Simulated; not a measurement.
**Run report: CH$_{5}$NOSi, geometry relaxation**

CH$_{5}$NOSi, computed with RKS PBE0-D4/def2-TZVP.

Figures and captions count atoms from 1; the log counts them from 0 in places.

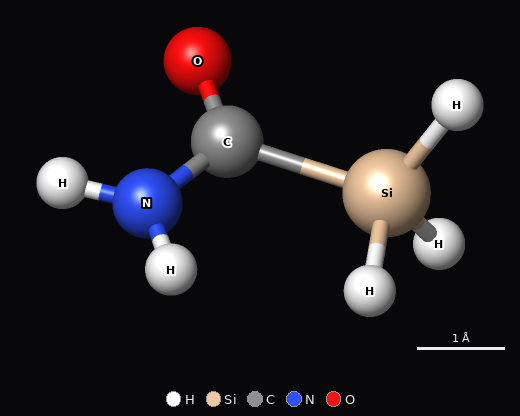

Figure 1. The starting structure (ball-and-stick view, seen at a tilt). Bond lengths as drawn: C–N 1.35 Å, C–O 1.23 Å, C–Si 1.95 Å, H–N 1.00 to 1.01 Å and H–Si 1.48 to 1.50 Å.

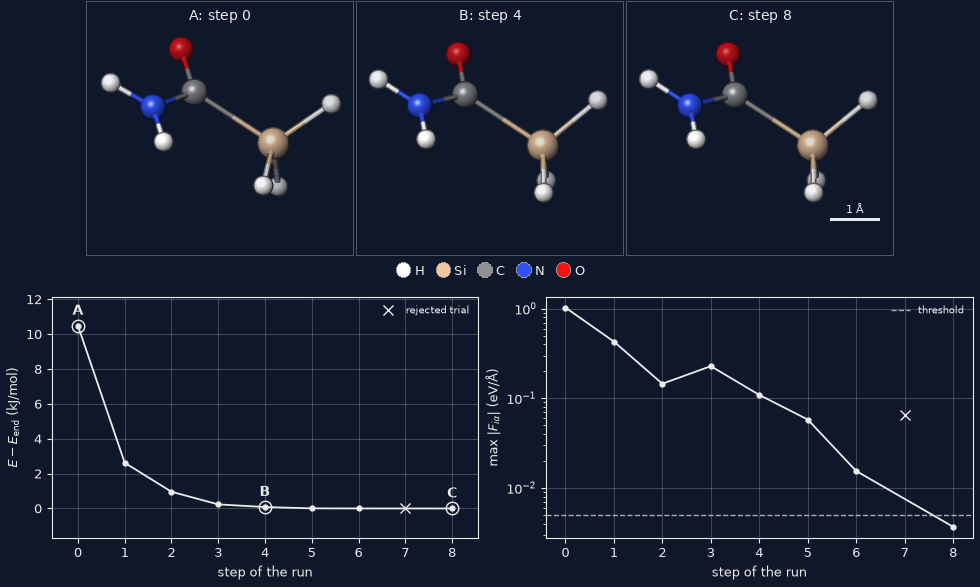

Figure 2. Frames of the relaxation (ball-and-stick view, seen at a tilt) above the curves, on which the letters mark them (the first geometry is step 0 here and step 1 in the log).

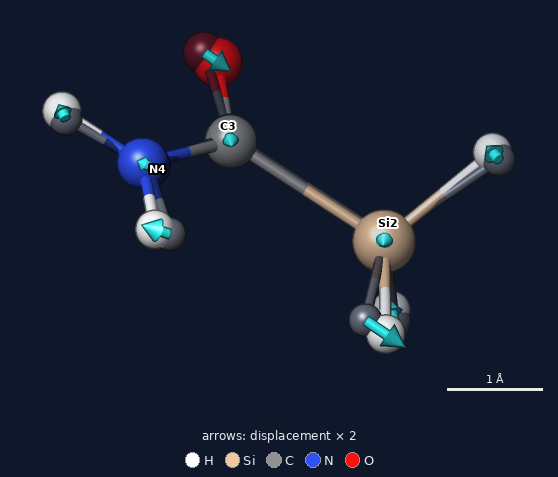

Figure 3. Start (faint) and end (solid) with the displacements as teal arrows, magnified 2 times (ball-and-stick view, seen at a tilt). The two geometries are laid on each other by the best rigid fit. H7 moves most after the best rigid fit: 0.26 Å. Largest moves by element: H 0.26 Å, O 0.17 Å, Si 0.08 Å, C 0.08 Å, N 0.07 Å. Among the contacts that change: Si2–C3 1.948 → 1.923 Å, C3–O5 1.227 → 1.216 Å, Si2–H7 1.501 → 1.491 Å, C3–N4 1.347 → 1.354 Å. Among the angles that change: C3–Si2–H7 101.6° → 111.8°, Si2–C3–O5 125.2° → 118.4°, H1–Si2–H6 115.9° → 110.5°. Over 8 geometry steps the energy falls by 10.5 kJ/mol. Largest force component: 1 eV/Å at the start, 0.0037 eV/Å at the end. The line search rejected the trial step at point 7 (counted from 0) and went back. (Atoms are counted from 1 in the order of the input.)

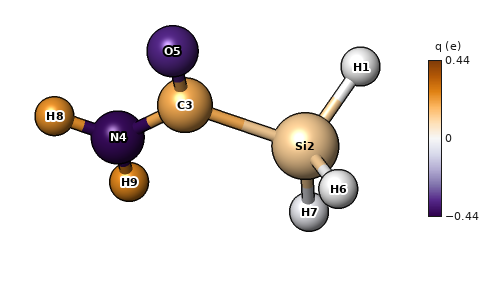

Figure 4. Mulliken charges, as the colour of each atom (ball-and-stick view, seen at a tilt; atoms are numbered from 1 in the order of the input; Mulliken charges depend strongly on the basis). By element: H −0.03 to +0.25, Si +0.12, C +0.19, N −0.41 and O −0.35 e.

The input that produced these results follows, with the program's output.

**Input**
```yaml
crystal:
  periodic: [false, false, false]
  atoms:
    - {symbol: H, position_ang: [1.696165, -1.226876, -0.513289]}
    - {symbol: Si, position_ang: [0.726895, -0.785400, 0.507436]}
    - {symbol: C, position_ang: [-0.834621, 0.087308, -0.263508]}
    - {symbol: N, position_ang: [-1.981010, -0.601270, -0.105292]}
    - {symbol: O, position_ang: [-0.824102, 1.164603, -0.849745]}
    - {symbol: H, position_ang: [1.288060, -0.027816, 1.646294]}
    - {symbol: H, position_ang: [0.119374, -2.025812, 1.095032]}
    - {symbol: H, position_ang: [-2.837883, -0.225089, -0.481363]}
    - {symbol: H, position_ang: [-1.994470, -1.483389, 0.373770]}
basis:
  gaussian: {orbitals: def2-TZVP}
hamiltonian: {xc: pbe0, dispersion: d4}
relax: {f_tol: 0.005, max_steps: 200}
```

Launch command:
```bash
dft run in.yaml --threads 8 --pin off --events-out ev --progress --plain --max-ram 19148MiB
```

**The program's output**
```
Functional definition: PBE0
  name "PBE0"
  cite "Adamo & Barone, J. Chem. Phys. 110, 6158 (1999) doi:10.1063/1.478522"
  cite "Perdew, Burke & Ernzerhof, Phys. Rev. Lett. 77, 3865 (1996) doi:10.1103/PhysRevLett.77.3865"
  parent pbe
  parameter a = 0.25
  parameter kappa = 0.804
  parameter beta = 0.06672455060314922
  exchange = (1 - a)*pbe_x(kappa = kappa, mu = beta*pi^2/3) + a*exact_x
  correlation = pbe_c(beta = beta)
974 factors; their error is unknown
mean field evaluation 1: about -12520.4218 eV, gradient 5.9e1 eV
mean field evaluation 2: about -12510.8532 eV, gradient 9.0e1 eV
mean field evaluation 4: about -12526.4851 eV, gradient 6.4e0 eV
mean field evaluation 8: about -12526.5584 eV, gradient 1.4e-1 eV
mean field evaluation 16: about -12526.6040 eV, gradient 7.1e-5 eV
mean field -12526.60397388 eV, -460.3442052029 hartree, gradient 7.1e-5 eV, S^2 0.000000; 0 other end points of the search recorded, 0 dependent functions left out
the calculation of the forces begins
reference -12526.60400344 eV, -460.3442062892 hartree; 20, 20 occupied and 140, 140 virtual orbitals, 974 factors
relax step   1: F+E_penalty+E_count = -12526.73615904 eV  Δ(F+E_penalty+E_count) = +0.000e0 eV  max|allowed force component| = 1.030e0 eV/Å  Δτ_max = 0.0000 Å  (28 SCF iters, accepted)
these checks for a lower state are left out or cut short: starts, cluster_reference, orbital_swaps, neighbouring_geometries, increment
974 factors; their error is unknown
mean field -12526.68547348 eV, -460.3472002581 hartree, gradient 6.2e-6 eV, S^2 0.000000; 0 other end points of the search recorded, 0 dependent functions left out
the calculation of the forces begins
reference -12526.68550295 eV, -460.3472013409 hartree; 20, 20 occupied and 140, 140 virtual orbitals, 974 factors
relax step   2: F+E_penalty+E_count = -12526.81763805 eV  Δ(F+E_penalty+E_count) = -8.148e-2 eV  max|allowed force component| = 4.295e-1 eV/Å  Δτ_max = 0.1313 Å  (31 SCF iters, accepted)
these checks for a lower state are left out or cut short: starts, cluster_reference, orbital_swaps, neighbouring_geometries, increment
974 factors; their error is unknown
mean field -12526.70272530 eV, -460.3478342508 hartree, gradient 1.0e-5 eV, S^2 0.000000; 0 other end points of the search recorded, 0 dependent functions left out
the calculation of the forces begins
reference -12526.70275483 eV, -460.3478353358 hartree; 20, 20 occupied and 140, 140 virtual orbitals, 974 factors
relax step   3: F+E_penalty+E_count = -12526.83485735 eV  Δ(F+E_penalty+E_count) = -1.722e-2 eV  max|allowed force component| = 1.455e-1 eV/Å  Δτ_max = 0.0491 Å  (31 SCF iters, accepted)
these checks for a lower state are left out or cut short: starts, cluster_reference, orbital_swaps, neighbouring_geometries, increment
974 factors; their error is unknown
mean field evaluation 32: about -12526.6198 eV, gradient 4.0e0 eV
mean field -12526.71036817 eV, -460.3481151210 hartree, gradient 2.0e-5 eV, S^2 0.000000; 0 other end points of the search recorded, 0 dependent functions left out
the calculation of the forces begins
reference -12526.71039784 eV, -460.3481162113 hartree; 20, 20 occupied and 140, 140 virtual orbitals, 974 factors
relax step   4: F+E_penalty+E_count = -12526.84237337 eV  Δ(F+E_penalty+E_count) = -7.516e-3 eV  max|allowed force component| = 2.284e-1 eV/Å  Δτ_max = 0.0678 Å  (32 SCF iters, accepted)
these checks for a lower state are left out or cut short: starts, cluster_reference, orbital_swaps, neighbouring_geometries, increment
974 factors; their error is unknown
mean field -12526.71201729 eV, -460.3481757251 hartree, gradient 1.7e-5 eV, S^2 0.000000; 0 other end points of the search recorded, 0 dependent functions left out
the calculation of the forces begins
reference -12526.71204702 eV, -460.3481768176 hartree; 20, 20 occupied and 140, 140 virtual orbitals, 974 factors
relax step   5: F+E_penalty+E_count = -12526.84394164 eV  Δ(F+E_penalty+E_count) = -1.568e-3 eV  max|allowed force component| = 1.092e-1 eV/Å  Δτ_max = 0.0313 Å  (32 SCF iters, accepted)
these checks for a lower state are left out or cut short: starts, cluster_reference, orbital_swaps, neighbouring_geometries, increment
974 factors; their error is unknown
mean field -12526.71276807 eV, -460.3482033157 hartree, gradient 1.3e-5 eV, S^2 0.000000; 0 other end points of the search recorded, 0 dependent functions left out
the calculation of the forces begins
reference -12526.71279778 eV, -460.3482044076 hartree; 20, 20 occupied and 140, 140 virtual orbitals, 974 factors
relax step   6: F+E_penalty+E_count = -12526.84472436 eV  Δ(F+E_penalty+E_count) = -7.827e-4 eV  max|allowed force component| = 5.800e-2 eV/Å  Δτ_max = 0.0073 Å  (32 SCF iters, accepted)
these checks for a lower state are left out or cut short: starts, cluster_reference, orbital_swaps, neighbouring_geometries, increment
974 factors; their error is unknown
mean field -12526.71284518 eV, -460.3482061494 hartree, gradient 1.2e-5 eV, S^2 0.000000; 0 other end points of the search recorded, 0 dependent functions left out
the calculation of the forces begins
reference -12526.71287490 eV, -460.3482072414 hartree; 20, 20 occupied and 140, 140 virtual orbitals, 974 factors
relax step   7: F+E_penalty+E_count = -12526.84478454 eV  Δ(F+E_penalty+E_count) = -6.019e-5 eV  max|allowed force component| = 1.546e-2 eV/Å  Δτ_max = 0.0047 Å  (34 SCF iters, accepted)
these checks for a lower state are left out or cut short: starts, cluster_reference, orbital_swaps, neighbouring_geometries, increment
974 factors; their error is unknown
mean field evaluation 64: about -12526.7128 eV, gradient 4.0e-3 eV
mean field -12526.71279946 eV, -460.3482044694 hartree, gradient 1.2e-5 eV, S^2 0.000000; 0 other end points of the search recorded, 0 dependent functions left out
the calculation of the forces begins
reference -12526.71282918 eV, -460.3482055614 hartree; 20, 20 occupied and 140, 140 virtual orbitals, 974 factors
relax step   8: F+E_penalty+E_count = -12526.84475434 eV  Δ(F+E_penalty+E_count) = +3.020e-5 eV  max|allowed force component| = 6.570e-2 eV/Å  Δτ_max = 0.0021 Å  (34 SCF iters, rejected (line search))
these checks for a lower state are left out or cut short: starts, cluster_reference, orbital_swaps, neighbouring_geometries, increment
974 factors; their error is unknown
mean field -12526.71285668 eV, -460.3482065720 hartree, gradient 1.2e-5 eV, S^2 0.000000; 0 other end points of the search recorded, 0 dependent functions left out
the calculation of the forces begins
reference -12526.71288639 eV, -460.3482076640 hartree; 20, 20 occupied and 140, 140 virtual orbitals, 974 factors
relax step   9: F+E_penalty+E_count = -12526.84480657 eV  Δ(F+E_penalty+E_count) = -2.203e-5 eV  max|allowed force component| = 3.691e-3 eV/Å  Δτ_max = 0.0010 Å  (34 SCF iters, accepted)
974 factors; their error is unknown
mean field -12526.71285668 eV, -460.3482065720 hartree, gradient 7.5e-5 eV, S^2 0.000000; 1 other end points of the search recorded, 0 dependent functions left out
the calculation of the forces begins
reference -12526.71288639 eV, -460.3482076640 hartree; 20, 20 occupied and 140, 140 virtual orbitals, 974 factors
Total energy: -12526.84483629 eV, -460.3530567332 hartree
Atom 0 at     1.664288    -1.098783    -0.546626 Å, force    -0.000338     0.000040    -0.000311 eV/Å
Atom 1 at     0.691888    -0.852859     0.543873 Å, force    -0.002401     0.001194    -0.001056 eV/Å
Atom 2 at    -0.841002     0.015184    -0.227699 Å, force    -0.000432    -0.003691     0.002069 eV/Å
Atom 3 at    -2.049713    -0.586605    -0.127032 Å, force     0.001781    -0.001292     0.000994 eV/Å
Atom 4 at    -0.681533     1.083369    -0.786375 Å, force     0.002284     0.001551    -0.000642 eV/Å
Atom 5 at     1.265939     0.065519     1.554907 Å, force    -0.000625     0.000191     0.000061 eV/Å
Atom 6 at     0.328419    -2.145544     1.190994 Å, force    -0.000293    -0.000413    -0.000005 eV/Å
Atom 7 at    -2.856450    -0.135286    -0.530531 Å, force    -0.003021     0.000130    -0.000540 eV/Å
Atom 8 at    -2.163428    -1.468737     0.337824 Å, force     0.003045     0.002290    -0.000571 eV/Å
Dipole moment:    -0.359784    -0.595668     0.259688 e Å
```

**Trajectory as extended XYZ (Å, eV, eV/Å), 9 frames, from step=1 to step=9**
```
9
Properties=species:S:1:pos:R:3:forces:R:3 step=1 energy=-12526.73616
H     1.6962   -1.2269   -0.5133    0.1506   0.2319  -0.0858
Si    0.7269   -0.7854    0.5074   -0.8650  -0.4748   0.2201
C    -0.8346    0.0873   -0.2635    0.2110   1.0300  -0.5441
N    -1.9810   -0.6013   -0.1053   -0.1900  -0.4005   0.1774
O    -0.8241    1.1646   -0.8497    0.3602  -0.6337   0.4129
H     1.2881   -0.0278    1.6463    0.1527   0.2008  -0.1638
H     0.1194   -2.0258    1.0950    0.2182   0.0229  -0.0037
H    -2.8379   -0.2251   -0.4814    0.0326   0.0255   0.0011
H    -1.9945   -1.4834    0.3738   -0.0703  -0.0020  -0.0141
9
Properties=species:S:1:pos:R:3:forces:R:3 step=2 energy=-12526.81764
H     1.6866   -1.1434   -0.5162   -0.0749   0.0036   0.0345
Si    0.6811   -0.8420    0.5360    0.0564   0.0917  -0.0239
C    -0.8330    0.0704   -0.2578   -0.0318   0.3227  -0.1423
N    -2.0027   -0.5934   -0.1152   -0.1467  -0.1090   0.0216
O    -0.7661    1.1456   -0.8306    0.2411  -0.4295   0.2643
H     1.2942    0.0259    1.5778   -0.0806  -0.0615  -0.0633
H     0.1909   -2.1191    1.1536    0.1036   0.1571  -0.0631
H    -2.8446   -0.1897   -0.4963   -0.0179  -0.0088   0.0003
H    -2.0480   -1.4782    0.3581   -0.0493   0.0336  -0.0280
9
Properties=species:S:1:pos:R:3:forces:R:3 step=3 energy=-12526.83486
H     1.6784   -1.1264   -0.5278   -0.0649   0.0008   0.0284
Si    0.6831   -0.8465    0.5390    0.0900   0.1176  -0.0292
C    -0.8349    0.0556   -0.2431   -0.1153  -0.1455   0.0021
N    -2.0205   -0.5920   -0.1190   -0.0226   0.0147  -0.0012
O    -0.7315    1.1223   -0.8139    0.1385  -0.0085   0.0528
H     1.2865    0.0393    1.5677   -0.0474  -0.0412  -0.0293
H     0.2380   -2.1263    1.1655    0.0410   0.0403  -0.0124
H    -2.8505   -0.1742   -0.5123    0.0014  -0.0134   0.0083
H    -2.0902   -1.4757    0.3531   -0.0208   0.0353  -0.0195
9
Properties=species:S:1:pos:R:3:forces:R:3 step=4 energy=-12526.84237
H     1.6658   -1.1087   -0.5412    0.0078  -0.0046   0.0155
Si    0.6892   -0.8494    0.5434    0.0369   0.0076  -0.0736
C    -0.8350    0.0228   -0.2439   -0.1910  -0.1153   0.2284
N    -2.0423   -0.5902   -0.1265    0.1051   0.0849  -0.0678
O    -0.6912    1.0977   -0.7895    0.0206   0.0304  -0.0873
H     1.2718    0.0590    1.5592   -0.0209   0.0077  -0.0121
H     0.3016   -2.1351    1.1874    0.0000  -0.0203   0.0083
H    -2.8599   -0.1438   -0.5154    0.0307  -0.0167   0.0093
H    -2.1416   -1.4762    0.3358    0.0108   0.0263  -0.0206
9
Properties=species:S:1:pos:R:3:forces:R:3 step=5 energy=-12526.84394
H     1.6634   -1.1007   -0.5475   -0.0032   0.0091  -0.0118
Si    0.6926   -0.8528    0.5434   -0.0214   0.0078   0.0252
C    -0.8409    0.0199   -0.2202   -0.0884  -0.1092  -0.0856
N    -2.0519   -0.5865   -0.1267    0.0895   0.0848  -0.0042
O    -0.6763    1.0838   -0.7853   -0.0356   0.0005   0.0395
H     1.2651    0.0666    1.5528    0.0205   0.0030   0.0157
H     0.3309   -2.1461    1.1892   -0.0048  -0.0060   0.0086
H    -2.8590   -0.1402   -0.5369    0.0347  -0.0068   0.0151
H    -2.1654   -1.4678    0.3405    0.0086   0.0168  -0.0025
9
Properties=species:S:1:pos:R:3:forces:R:3 step=6 energy=-12526.84472
H     1.6634   -1.1008   -0.5467    0.0010  -0.0010  -0.0026
Si    0.6916   -0.8525    0.5436   -0.0035   0.0047   0.0027
C    -0.8401    0.0180   -0.2272   -0.0580  -0.0504   0.0038
N    -2.0492   -0.5870   -0.1273    0.0413   0.0281  -0.0051
O    -0.6812    1.0860   -0.7856   -0.0028   0.0144  -0.0043
H     1.2674    0.0646    1.5544    0.0029   0.0035   0.0032
H     0.3246   -2.1436    1.1913    0.0002  -0.0052   0.0004
H    -2.8582   -0.1388   -0.5308    0.0171  -0.0021   0.0053
H    -2.1598   -1.4696    0.3377    0.0018   0.0080  -0.0034
9
Properties=species:S:1:pos:R:3:forces:R:3 step=7 energy=-12526.84478
H     1.6646   -1.0989   -0.5467    0.0003   0.0001   0.0003
Si    0.6924   -0.8529    0.5440   -0.0126   0.0072  -0.0062
C    -0.8412    0.0153   -0.2278    0.0136  -0.0155   0.0109
N    -2.0496   -0.5870   -0.1269   -0.0116   0.0135  -0.0095
O    -0.6824    1.0835   -0.7866    0.0021   0.0025  -0.0010
H     1.2662    0.0655    1.5551    0.0001  -0.0002  -0.0002
H     0.3286   -2.1455    1.1911    0.0002  -0.0008   0.0002
H    -2.8558   -0.1347   -0.5307   -0.0002  -0.0062   0.0034
H    -2.1644   -1.4690    0.3377    0.0080  -0.0007   0.0021
9
Properties=species:S:1:pos:R:3:forces:R:3 step=8 energy=-12526.84475 accepted=F
H     1.6639   -1.0986   -0.5465   -0.0002  -0.0002  -0.0013
Si    0.6913   -0.8530    0.5438    0.0046  -0.0006   0.0009
C    -0.8409    0.0154   -0.2279   -0.0103   0.0120  -0.0076
N    -2.0500   -0.5857   -0.1273    0.0450  -0.0657   0.0444
O    -0.6810    1.0836   -0.7867    0.0048  -0.0058   0.0035
H     1.2654    0.0652    1.5549   -0.0011   0.0008   0.0007
H     0.3288   -2.1460    1.1910   -0.0025   0.0012  -0.0011
H    -2.8566   -0.1362   -0.5302   -0.0417   0.0278  -0.0229
H    -2.1624   -1.4685    0.3382    0.0014   0.0305  -0.0166
9
Properties=species:S:1:pos:R:3:forces:R:3 step=9 energy=-12526.84481
H     1.6643   -1.0988   -0.5466   -0.0003   0.0000  -0.0003
Si    0.6919   -0.8529    0.5439   -0.0024   0.0012  -0.0011
C    -0.8410    0.0152   -0.2277   -0.0004  -0.0037   0.0021
N    -2.0497   -0.5866   -0.1270    0.0018  -0.0013   0.0010
O    -0.6815    1.0834   -0.7864    0.0023   0.0016  -0.0006
H     1.2659    0.0655    1.5549   -0.0006   0.0002   0.0001
H     0.3284   -2.1455    1.1910   -0.0003  -0.0004   0.0000
H    -2.8565   -0.1353   -0.5305   -0.0030   0.0001  -0.0005
H    -2.1634   -1.4687    0.3378    0.0030   0.0023  -0.0006
```

**Results in brief**

```tsv
quantity	value
outcome	converged
total energy	−12526.8448 eV
mean-field energy	−12526.7129 eV
dispersion energy	−0.1319 eV
SCF solution under orbital rotations	stable
largest force (length of the vector) at the end	0.004 eV/Å
dipole moment	3.57 D
hardware	8 threads of Arm Neoverse V1, 23 GiB of memory available, shared host
wall time	11 s (CPU time 73 s)
peak memory	0.53 GiB
```
